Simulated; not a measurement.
# Counting the atoms in a cell of RuS₂

RuS₂ (space group Pa3̄, No. 205), with a = 5.551 Å. The picture shows the structure after relaxing cell and atoms with LDA.

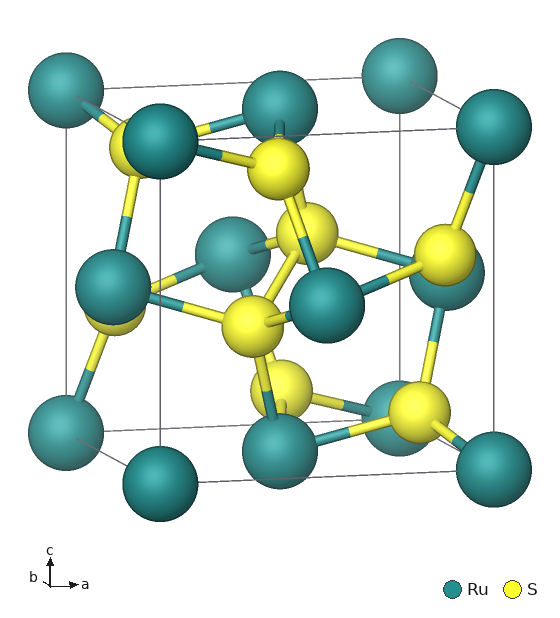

The picture shows more atoms than one cell owns: a corner is shared by eight cells, an edge by four and a face by two. That gives:

```
element        place  drawn  share of each  atoms
     Ru  at a corner      8            1/8      1
     Ru    on a face      6            1/2      3
      S       inside      8              1      8
```

So the cell holds 4 Ru and 8 S, which is four formula units of RuS₂.

Its volume is 171.07 Å³ and the atoms in it weigh 660.76 u, so the density is 660.76 × 1.6605 / 171.07 = 6.41 g/cm³.

Run time: 57 s on 4 threads of Arm Neoverse V1, shared host (cell relaxation, LDA, RuS2, 12 atoms, k-mesh 4×4×4, cutoff 1197.3 eV).
